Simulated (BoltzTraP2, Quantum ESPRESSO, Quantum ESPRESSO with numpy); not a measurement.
# Carriers in NiO2, part 5 of 6

How do electrons and holes move in NiO2? Find the band edges, their curvature and the transport coefficients against doping.

Quantum ESPRESSO 7.5; DFT PBEsol, scalar-relativistic, plane waves, PseudoDojo norm-conserving pseudopotentials.

So far. Step 4 (Ground state): At this level the gap is 0.93 eV on the k-mesh of the self-consistent run, which can miss the band edges. Step 6 (Bands along a path): The path shows an indirect gap of 1.03 eV (valence top between A and L, conduction bottom between A and L). The least direct gap is 1.36 eV. The relaxed cell has a = 2.785, c = 4.777 Å (conventional setting).

### 9. Curvature at the band edges

The curvature is taken from levels at small steps around each extremum, in 13 directions and at two step lengths.

bands.in

```
 &control
  verbosity = 'high'
    calculation='bands',
    prefix='x',
    outdir='./tmp',
    pseudo_dir='./pseudo',
 /
 &system
  nbnd = 24
    ibrav=0,
    nat=3,
    ntyp=2,
    ecutwfc=98.0,
    occupations='fixed',
 /
 &electrons
  diago_full_acc = .true.
  diago_thr_init = 1.0d-9
    conv_thr=1.0d-12,
    mixing_beta=0.7,
    electron_maxstep=100,
 /
ATOMIC_SPECIES
 Ni     58.6934  Ni.upf
 O      15.9990  O.upf
CELL_PARAMETERS angstrom
     2.785240992    0.000000000    0.000000000
    -1.392620497    2.412089455    0.000000000
     0.000000000    0.000000000    4.777265325
ATOMIC_POSITIONS crystal
 Ni     0.000000000   0.000000000   0.500000000
 O      0.666666667   0.333333333   0.694833100
 O      0.333333333   0.666666667   0.305166900
K_POINTS crystal
 159
   0.000000000  0.275806712 -0.304875048 1
   0.017731395  0.266941014 -0.304875048 1
   0.000000000  0.291162550 -0.304875048 1
   0.000000000  0.275806712 -0.274462032 1
   0.012537990  0.280395934 -0.304875048 1
   0.012537990  0.258679499 -0.304875048 1
   0.012537990  0.269537717 -0.283369798 1
   0.012537990  0.269537717 -0.326380297 1
      [... 151 more points cut here ...]
```

Run with:

```console
$ OMP_NUM_THREADS=1 mpirun -n 4 pw.x -nk 4 -in bands.in > bands.out
```

The log of the run:

```text
[banner, memory and clock lines left out]
Program PWSCF v.7.5

     Atomic positions and unit cell read from directory:
     ./tmp/x.save/

     Message from routine setup:
     using ibrav=0 with symmetry is DISCOURAGED, use correct ibrav instead

     G-vector sticks info

     bravais-lattice index     =            0
     lattice parameter (alat)  =       5.2633  a.u.
     unit-cell volume          =     216.5869 (a.u.)^3
     number of atoms/cell      =            3
     number of atomic types    =            2
     number of electrons       =        30.00
     number of Kohn-Sham states=           24
     kinetic-energy cutoff     =      98.0000  Ry
     charge density cutoff     =     392.0000  Ry
     Exchange-correlation= PBESOL
                           (   1   4  10   8   0   0   0)

     celldm(1)=   5.263343  celldm(2)=   0.000000  celldm(3)=   0.000000
     celldm(4)=   0.000000  celldm(5)=   0.000000  celldm(6)=   0.000000

     crystal axes: (cart. coord. in units of alat)
               a(1) = (   1.000000   0.000000   0.000000 )
               a(2) = (  -0.500000   0.866025   0.000000 )
               a(3) = (   0.000000   0.000000   1.715207 )

     reciprocal axes: (cart. coord. in units 2 pi/alat)
               b(1) = (  1.000000  0.577350 -0.000000 )
               b(2) = (  0.000000  1.154701  0.000000 )
               b(3) = (  0.000000 -0.000000  0.583020 )

     PseudoPot. # 1 for Ni read from file:
     ./pseudo/Ni.upf
     Pseudo is Norm-conserving + core correction, Zval = 18.0
     Using radial grid of 1356 points,  6 beta functions with:
                l(1) =   0
                l(2) =   0
                l(3) =   1
                l(4) =   1
                l(5) =   2
                l(6) =   2

     PseudoPot. # 2 for O  read from file:
     ./pseudo/O.upf
     Pseudo is Norm-conserving + core correction, Zval =  6.0
     Using radial grid of  936 points,  5 beta functions with:
                l(1) =   0
                l(2) =   0
                l(3) =   1
                l(4) =   1
                l(5) =   2

     atomic species   valence    mass     pseudopotential
     Ni               18.00    58.69340     Ni( 1.00)
     O                 6.00    15.99900     O ( 1.00)

     12 Sym. Ops., with inversion, found

   Cartesian axes

     site n.     atom                  positions (alat units)
         1        Ni     tau(   1) = (   0.0000000   0.0000000   0.8576036  )
         2        O      tau(   2) = (   0.5000000   0.2886751   1.1917827  )
         3        O      tau(   3) = (  -0.0000000   0.5773503   0.5234245  )

   Crystallographic axes

     site n.     atom                  positions (cryst. coord.)
         1        Ni     tau(   1) = (  0.0000000  0.0000000  0.5000000  )
         2        O      tau(   2) = (  0.6666667  0.3333333  0.6948331  )
         3        O      tau(   3) = (  0.3333333  0.6666667  0.3051669  )

     number of k points=   159
                       cart. coord. in units 2pi/alat
        k(    1) = (   0.0000000   0.3184742  -0.1777482), wk =   0.0125786
        k(    2) = (   0.0177314   0.3184742  -0.1777482), wk =   0.0125786
        k(    3) = (   0.0000000   0.3362056  -0.1777482), wk =   0.0125786
        k(    4) = (   0.0000000   0.3184742  -0.1600168), wk =   0.0125786
        k(    5) = (   0.0125380   0.3310121  -0.1777482), wk =   0.0125786
        k(    6) = (   0.0125380   0.3059362  -0.1777482), wk =   0.0125786
        [...]

                       cryst. coord.
        k(    1) = (   0.0000000   0.2758067  -0.3048750), wk =   0.0125786
        k(    2) = (   0.0177314   0.2669410  -0.3048750), wk =   0.0125786
        k(    3) = (   0.0000000   0.2911625  -0.3048750), wk =   0.0125786
        k(    4) = (   0.0000000   0.2758067  -0.2744620), wk =   0.0125786
        k(    5) = (   0.0125380   0.2803959  -0.3048750), wk =   0.0125786
        k(    6) = (   0.0125380   0.2586795  -0.3048750), wk =   0.0125786
        [...]

     Dense  grid:    28413 G-vectors     FFT dimensions: (  36,  36,  60)

     Dynamical RAM for                 wfc:       1.30 MB

     Dynamical RAM for     wfc (w. buffer):       1.30 MB

     Dynamical RAM for           str. fact:       0.87 MB

     Dynamical RAM for           local pot:       0.00 MB

     Dynamical RAM for          nlocal pot:       2.38 MB

     Dynamical RAM for                qrad:       3.18 MB

     Dynamical RAM for          rho,v,vnew:       3.08 MB

     Dynamical RAM for           G-vectors:       1.84 MB

     Dynamical RAM for          h,s,v(r/c):       0.11 MB

     Dynamical RAM for          <psi|beta>:       0.02 MB

     Dynamical RAM for                 psi:       2.60 MB

     Dynamical RAM for                hpsi:       2.60 MB

     Dynamical RAM for      wfcinit/wfcrot:       2.61 MB

     The potential is recalculated from file :
     ./tmp/x.save/charge-density

     Starting wfcs are   18 randomized atomic wfcs +    6 random wfcs

     Band Structure Calculation
     Davidson diagonalization with overlap

     Computing kpt #:     1  of    40 on this pool

     Computing kpt #:     2  of    40 on this pool

     Computing kpt #:     3  of    40 on this pool

     Computing kpt #:     4  of    40 on this pool

     Computing kpt #:     5  of    40 on this pool

     Computing kpt #:     6  of    40 on this pool

     Computing kpt #:     7  of    40 on this pool

     Computing kpt #:     8  of    40 on this pool

     Computing kpt #:     9  of    40 on this pool

     Computing kpt #:    10  of    40 on this pool

     Computing kpt #:    11  of    40 on this pool

     Computing kpt #:    12  of    40 on this pool

     Computing kpt #:    13  of    40 on this pool

     Computing kpt #:    14  of    40 on this pool

     Computing kpt #:    15  of    40 on this pool

     Computing kpt #:    16  of    40 on this pool

[...]
Computing kpt #:    33  of    40 on this pool

     Computing kpt #:    34  of    40 on this pool

     Computing kpt #:    35  of    40 on this pool

     Computing kpt #:    36  of    40 on this pool

     Computing kpt #:    37  of    40 on this pool

     Computing kpt #:    38  of    40 on this pool

     Computing kpt #:    39  of    40 on this pool

     Computing kpt #:    40  of    40 on this pool

     ethr =  1.00E-09,  avg # of iterations = 17.0

     End of band structure calculation

          k = 0.0000 0.3185-0.1777 (  3541 PWs)   bands (ev):

   -96.9645 -57.5776 -57.5532 -57.2673 -11.8120 -10.3300   0.9076   1.7395
     2.0376   2.8302   3.9229   5.4993   6.0900   6.1230   6.7293   7.9480
     9.0130  17.7724  19.4915  21.9512  23.2096  24.9652  26.6274  28.1952

          k = 0.0177 0.3185-0.1777 (  3541 PWs)   bands (ev):

   -96.9645 -57.5776 -57.5533 -57.2673 -11.8096 -10.3302   0.9097   1.7343
     2.0432   2.8328   3.9103   5.5014   6.0545   6.1582   6.7282   7.9520
     9.0070  17.7758  19.5007  21.9576  23.2072  24.9622  26.6090  28.2170

          k = 0.0000 0.3362-0.1777 (  3543 PWs)   bands (ev):

   -96.9643 -57.5802 -57.5539 -57.2670 -11.7262 -10.3407   0.8820   1.7752
     1.9656   2.8505   3.8995   5.4775   6.0320   6.0740   6.6799   7.9582
     9.0183  17.9424  19.5816  21.9571  23.1395  24.7779  26.4596  28.2398

          k = 0.0000 0.3185-0.1600 (  3540 PWs)   bands (ev):

   -96.9645 -57.5776 -57.5532 -57.2673 -11.8171 -10.3230   0.9211   1.7394
     2.0394   2.7955   3.9232   5.4954   6.1068   6.1218   6.7322   7.9518
     9.0147  17.7007  19.6287  21.8447  23.1704  25.1173  26.5603  28.1997

     [... levels at further points cut ...]
          k = 0.0205 0.1185-0.3014 (  3550 PWs)   bands (ev):

   -96.9670 -57.5512 -57.5468 -57.2711 -12.5526 -10.3087   1.1367   1.3403
     1.8313   4.3682   4.5515   5.3176   5.7033   6.0495   7.0546   8.9159
     9.1961  16.8784  17.2828  20.7217  25.6944  27.0721  27.9537  28.3749

     XML data file, pseudopotentials, collected wavefunctions
```

Wall time 19 s (4 MPI ranks of Arm Neoverse V2, shared host); peak memory 0.09 GiB; 75 s of CPU time.

Numbers from this step:

| Item | Value |
| --- | --- |
| gap | 0.8886 eV |
| least direct gap at the extrema | 1.219 eV |

Principal masses from central differences at 0.008 and 0.03 1/Å; none where several bands meet, where no mass tensor could be fitted or where the gap at the point is too small for a parabola; 0.04 and 0.08 1/Å away from Γ, where the plane-wave count jumps with k. Band extrema:

```tsv
band	point	k1	k2	k3	valleys in the zone	degeneracy	E - E_VBM (eV)	direct gap there (eV)	m1 (m_e)	m2 (m_e)	m3 (m_e)	DOS mass of one valley (m_e)	conductivity mass (m_e)	non-parabolicity (1/eV)
conduction	(0,0.28,-0.3)	0	0.2758	-0.3049	6	1	0.8886	1.219	0.576	1.5	1.59	1.11	0.989	-
conduction	Γ-K 0.87	0.2906	0.2906	0	6	1	1.295	1.84	1.03	6.92	7.75	3.81	2.41	-
valence	(0,0.12,-0.48)	0	0.1204	-0.4818	6	1	0	1.745	-	-	-	-	-	-
```

Cartesian directions of the cell. Directional masses, by row:

```tsv
band	point	branch from the edge	offset from the edge (eV)	m along 100 (m_e)	m along 010 (m_e)	m along 001 (m_e)	m along 110 (m_e)	m along 101 (m_e)	m along 011 (m_e)	m along 111 (m_e)
conduction	(0,0.28,-0.3)	1	0	1.5	0.576	1.59	0.832	1.54	0.828	0.975
conduction	Γ-K 0.87	1	0	1.44	3.04	4.65	5.14	4.24	2.5	7.22
conduction	Γ-K 0.87	2	0.1085	3.99	27.1	3.21	-	2.28	12.8	8.73
valence	(0,0.12,-0.48)	1	0	-	1.75	4.66	3.48	9.17	2.93	4.37
```

The refined gap is 0.889 eV, 43 meV under the value on the ground-state mesh, which misses an extremum.

### 10. Boltzmann transport at constant relaxation time

The bands are interpolated by star functions and summed on a fine mesh. With rigid bands and one relaxation time τ, the Seebeck coefficient is free of τ and the conductivities scale with it.

This step: DFT PBEsol, scalar-relativistic, plane waves, PseudoDojo norm-conserving pseudopotentials (Quantum ESPRESSO with numpy post-processing).

This step gave:

- hole density-of-states mass at 300 K: 11.5 m_e, all valleys
- electron density-of-states mass at 300 K: 3.9 m_e, all valleys; rough where light
- gap used: 0.8886 eV

Rigid bands, constant relaxation time; rows that the mesh does not resolve are left out; y agrees with x. Transport, by row, the first 40 of 48 rows:

```tsv
T (K)	doping (cm^-3, + holes)	mu - E_VBM (eV)	S x (uV/K)	S z (uV/K)	sigma/tau x (1/(Ω m s))	sigma/tau z (1/(Ω m s))	kappa_e/tau x (W/(m K s))	kappa_e/tau z (W/(m K s))	S² sigma/tau x (W/(m K² s))	S² sigma/tau z (W/(m K² s))	R_H, B along z (cm³/C)	Lorenz number (1e-8 V²/K²)	conductivity mass (m_e)	minority/majority carriers	mean S with tau ~ 1/DOS (uV/K)
300	-1.00e21	0.9692	-111.9	-106.7	2.76e19	1.32e19	1.75e14	8.06e13	3.46e11	1.50e11	-0.00495	2.09	1.24	5.10e-17	-64.2
300	-3.00e20	0.9126	-191.1	-186.5	8.83e18	4.31e18	5.16e13	2.43e13	3.22e11	1.50e11	-0.0166	1.94	1.15	1.50e-15	-139
300	-1.00e20	0.8759	-277.2	-273	3.00e18	1.48e18	1.69e13	8.00e12	2.31e11	1.10e11	-0.05	1.87	1.13	1.90e-14	-222.5
300	-3.00e19	0.8417	-377.8	-373.8	9.07e17	4.48e17	5.05e12	2.38e12	1.29e11	6.25e10	-0.167	1.84	1.12	2.40e-13	-321.8
300	-1.00e19	0.8124	-471.6	-467.6	3.03e17	1.50e17	1.68e12	7.93e11	6.74e10	3.27e10	-0.5	1.83	1.12	2.20e-12	-415.1
300	-3.00e18	0.781	-575	-571	9.09e16	4.49e16	5.03e11	2.38e11	3.01e10	1.46e10	-1.67	1.83	1.12	2.50e-11	-518.4
300	-1.00e18	0.7525	-669.6	-665.6	3.03e16	1.50e16	1.68e11	7.92e10	1.36e10	6.63e9	-5	1.83	1.12	2.20e-10	-612.9
300	-1.00e17	0.693	-868	-864	3.03e15	1.50e15	1.68e10	7.92e9	2.28e9	1.12e9	-50	1.83	1.12	2.20e-8	-811.3
300	1.00e17	0.2376	958.5	961.6	7.77e14	6.13e14	3.49e9	2.62e9	7.14e8	5.67e8	24.4	1.48	3.9	2.20e-8	958.3
300	1.00e18	0.178	760.1	763.2	7.77e15	6.13e15	3.49e10	2.62e10	4.49e9	3.57e9	2.44	1.48	3.9	2.20e-10	759.9
300	3.00e18	0.1496	665.4	668.5	2.33e16	1.84e16	1.05e11	7.87e10	1.03e10	8.22e9	0.815	1.48	3.9	2.50e-11	665.2
300	1.00e19	0.1184	561.7	564.8	7.77e16	6.13e16	3.50e11	2.63e11	2.45e10	1.96e10	0.245	1.48	3.9	2.20e-12	561.5
300	3.00e19	0.0897	467	470.1	2.33e17	1.84e17	1.05e12	7.89e11	5.08e10	4.06e10	0.082	1.48	3.9	2.40e-13	466.9
300	1.00e20	0.0576	363.4	366.3	7.75e17	6.13e17	3.54e12	2.65e12	1.02e11	8.22e10	0.0251	1.5	3.91	2.10e-14	363.4
300	3.00e20	0.0265	269	271.5	2.32e18	1.84e18	1.09e13	8.16e12	1.68e11	1.36e11	0.00879	1.54	3.92	2.10e-15	269.4
300	1.00e21	-0.0151	167.5	168.3	7.60e18	6.12e18	3.95e13	2.93e13	2.13e11	1.73e11	0.00314	1.69	3.96	1.30e-16	168.8
600	-1.00e21	0.9354	-188.9	-177.8	2.43e19	1.11e19	2.69e14	1.09e14	8.68e11	3.51e11	-0.00484	1.8	1.41	2.70e-8	-122.4
600	-3.00e20	0.8575	-282.1	-271.9	7.68e18	3.57e18	8.24e13	3.40e13	6.11e11	2.64e11	-0.0164	1.75	1.34	4.10e-7	-215.2
600	-1.00e20	0.7959	-373.4	-363.6	2.60e18	1.22e18	2.76e13	1.14e13	3.62e11	1.61e11	-0.0494	1.73	1.32	4.00e-6	-306.3
600	-3.00e19	0.7319	-476	-466.2	7.84e17	3.67e17	8.30e12	3.46e12	1.77e11	7.98e10	-0.165	1.73	1.31	4.60e-5	-408.7
600	-1.00e19	0.6746	-570.1	-560.2	2.62e17	1.23e17	2.83e12	1.20e12	8.50e10	3.85e10	-0.495	1.77	1.31	4.20e-4	-502.9
600	-3.00e18	0.6124	-671	-659.7	7.90e16	3.71e16	1.06e12	5.14e11	3.56e10	1.61e10	-1.64	2.25	1.31	0.0046	-604.9
600	-1.00e18	0.5573	-744	-721.7	2.75e16	1.30e16	9.36e11	5.99e11	1.52e10	6.78e9	-4.64	6.05	-	0.039	-686.4
600	-1.00e17	0.4859	-597.2	-453.5	8.08e15	4.16e15	2.29e12	1.53e12	2.88e9	8.55e8	-13	50.1	-	0.62	-651.6
600	1.00e17	0.4609	-323	-110	6.23e15	3.52e15	2.92e12	1.80e12	6.50e8	42600000	-12.5	79.6	-	0.62	-481.3
600	1.00e18	0.3895	605.4	671	9.06e15	6.62e15	2.05e12	9.87e11	3.32e9	2.98e9	1.31	34.3	-	0.039	471.5
600	3.00e18	0.3345	703.3	700.3	2.36e16	1.79e16	9.87e11	4.73e11	1.16e10	8.78e9	1.19	6.28	3.92	0.0046	673.5
600	1.00e19	0.2723	626.3	613	7.71e16	5.89e16	9.91e11	5.18e11	3.02e10	2.21e10	0.394	1.96	3.97	4.20e-4	614.7
600	3.00e19	0.2153	534.1	519.7	2.31e17	1.76e17	2.36e12	1.27e12	6.58e10	4.77e10	0.133	1.56	3.97	4.60e-5	524.1
600	1.00e20	0.1521	430.7	416	7.69e17	5.88e17	7.66e12	4.14e12	1.43e11	1.02e11	0.0401	1.53	3.98	4.10e-6	420.8
600	3.00e20	0.0926	336.4	321	2.31e18	1.76e18	2.32e13	1.25e13	2.61e11	1.81e11	0.0136	1.54	3.98	4.30e-7	326.1
600	1.00e21	0.0204	234.1	216	7.69e18	5.81e18	8.09e13	4.28e13	4.21e11	2.71e11	0.00437	1.61	3.99	3.20e-8	222
900	-1.00e21	0.8797	-241.1	-222.8	2.05e19	8.84e18	2.95e14	1.00e14	1.19e12	4.39e11	-0.00473	1.54	1.7	3.50e-5	-168
900	-3.00e20	0.7761	-339	-321.7	6.41e18	2.81e18	9.27e13	3.26e13	7.37e11	2.91e11	-0.0161	1.55	1.62	4.50e-4	-266.1
900	-1.00e20	0.688	-429.8	-411.9	2.17e18	9.58e17	3.62e13	1.42e13	4.02e11	1.63e11	-0.0482	1.81	1.6	0.0041	-357.5
900	-3.00e19	0.5967	-510.6	-483.7	6.91e17	3.08e17	2.74e13	1.45e13	1.80e11	7.20e10	-0.15	4.56	-	0.043	-444.6
900	-1.00e19	0.5294	-495.5	-431.3	3.12e17	1.44e17	4.37e13	2.54e13	7.67e10	2.68e10	-0.303	16.3	-	0.24	-457.7
900	-3.00e18	0.4922	-392.5	-285.4	2.19e17	1.06e17	5.93e13	3.35e13	3.37e10	8.66e9	-0.365	31.1	-	0.63	-395.4
900	-1.00e18	0.4805	-336.6	-215.9	2.00e17	9.98e16	6.43e13	3.55e13	2.27e10	4.65e9	-0.363	36.4	-	0.86	-356.8
900	-1.00e17	0.4751	-307.2	-181	1.93e17	9.76e16	6.64e13	3.63e13	1.83e10	3.20e9	-0.358	38.8	-	0.98	-335.6
```

Mean of the diagonal. Seebeck coefficient against p-type doping:

```tsv
p-type doping (cm^-3)	300 K (μV/K)	600 K (μV/K)	900 K (μV/K)
1.0e17	960	-252	-258
1.0e18	761	627	-224
3.0e18	666	702	-143
1.0e19	563	622	131
3.0e19	468	529	432
1.0e20	364	426	449
3.0e20	270	331	367
1.0e21	168	228	265
```

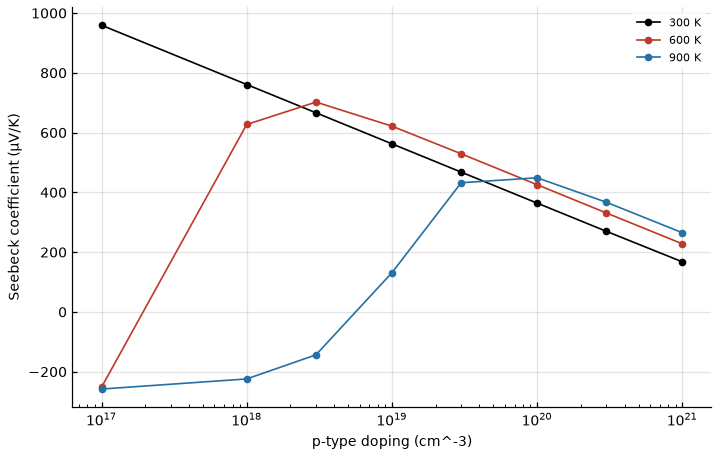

Seebeck coefficient, plotted against p-type doping.

The density of states has structure finer than the step of the table below, so its rows give means over 0.25 eV, whole bins alone (the curve runs from -1.5 to 2.38 eV). Peaks (eV: height): -1.160: 5.35, -0.640: 4.87, 1.540: 9.06, 1.960: 5.18.

Table of density of states by energy, zero at the valence-band maximum; means over each step:

```tsv
energy (eV)	density of states (states/eV/cell)
-1.25	4.07
-1.00	4.36
-0.75	4.30
-0.50	3.28
-0.25	1.57
0.00	0.595
0.25	0
0.50	0
0.75	9.0e-5
1.00	0.743
1.25	3.24
1.50	5.34
1.75	2.60
2.00	3.67
2.25	0.399
```

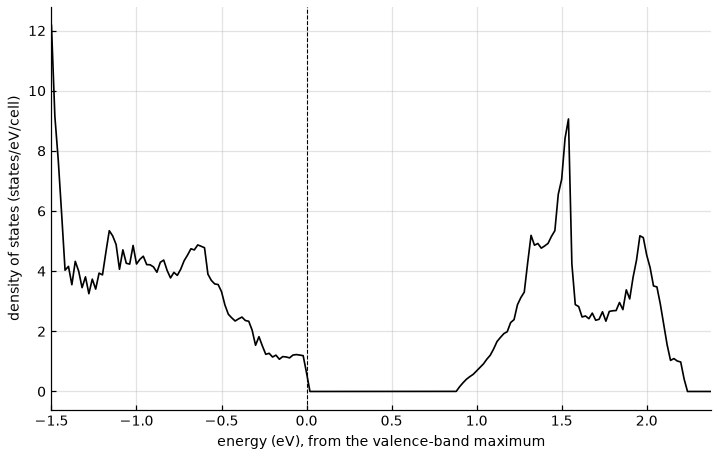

Density of states against energy.

The hot, lightly doped rows show conduction by both carriers. Its onset is set by the gap, which a semilocal level does not get right.

Settings: bands on 18×18×8 points, 1513 star functions (5 a point), sums on 90×90×48; no shift of the gap.

The thermal density-of-states mass of electrons, 3.9 mₑ, agrees with 3.7 mₑ from the curvature and the valley count.

[end of part 5 of 6]

[Launcher and loader lines and one remark on files are left out of these logs.]

[Logs are printed without paths, hosts, clocks, repeated set-up lines and the standing remarks that a program may print on its own settings, such as how far it seeks lower states.]

[Hosts, paths, dates, database ids (printed as entryN), source tags and the programs' standing remarks are cut or masked in the printed files.]
